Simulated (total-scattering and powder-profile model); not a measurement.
# Preferred orientation in the powder pattern of LiAg

LiAg in the tetragonal space group I4₁/amd, a = 4.656 Å and c = 6.053 Å (computed by DFT). The lines were simulated for Cu Kα₁ radiation, once for crystallites that point in all directions alike and once for a sample with a preferred orientation. Lines that stand closer than their width are drawn as one, and each pattern is scaled to its own strongest.

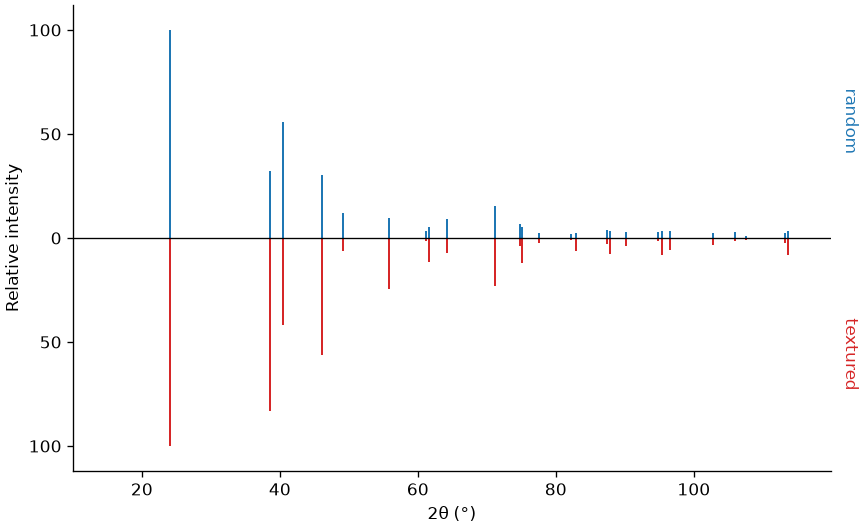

The clearest sign is the peak at 38.6°, (200): 32 % of the strongest in the random powder, 83 % in the textured one. The texture follows the March–Dollase function with parameter 1.5, over 1: crystallites lie mostly with (001) planes standing on the sample's surface, as needles do, and reflections of planes near to (001) lose. All lines stay in place. Only the intensities mislead, for instance when they are used to find atomic positions or phase fractions. Whether LiAg takes this structure at room conditions isn't tested here.
